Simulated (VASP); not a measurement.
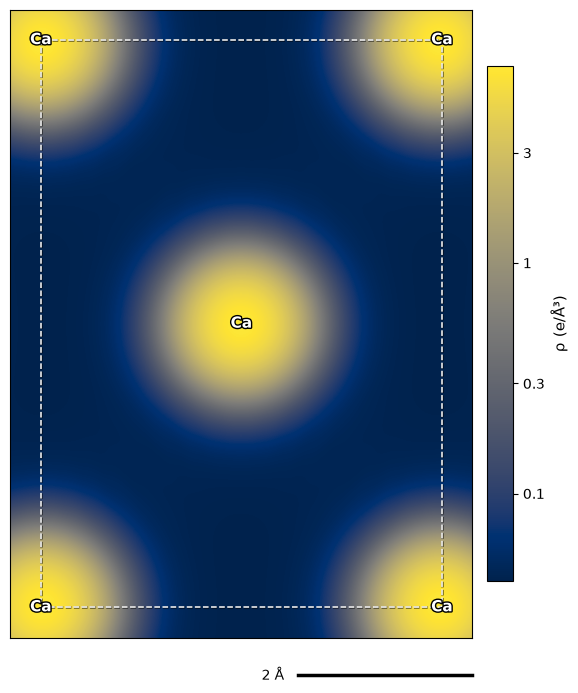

*Ca. Valence electron density on the (011) plane of the conventional cell.*

Space group Im-3m; computed pressure about −3 GPa in this cell.

Method: VASP Kohn-Sham DFT of a periodic cell, LDA, spin-orbit coupling, VASP PAW LDA potentials, recommended in VASP.

In a PAW calculation such maps are meaningful between the atoms, not at the nuclei.

Read the bonding off the picture.

The section cuts through Ca sites.
Ca–Ca (3.98 Å): ρ at the midpoint is about 0.05 e/Å³.
Between the atoms the lowest density in this plane is 0.04 e/Å³.

Timing: the LDA single point with spin-orbit coupling behind this took 57 s of wall time on one MPI rank of AMD EPYC 7R43 (Zen 3). The command was `mpirun -np 1 vasp_ncl > vasp.out`. The host was shared with other jobs.
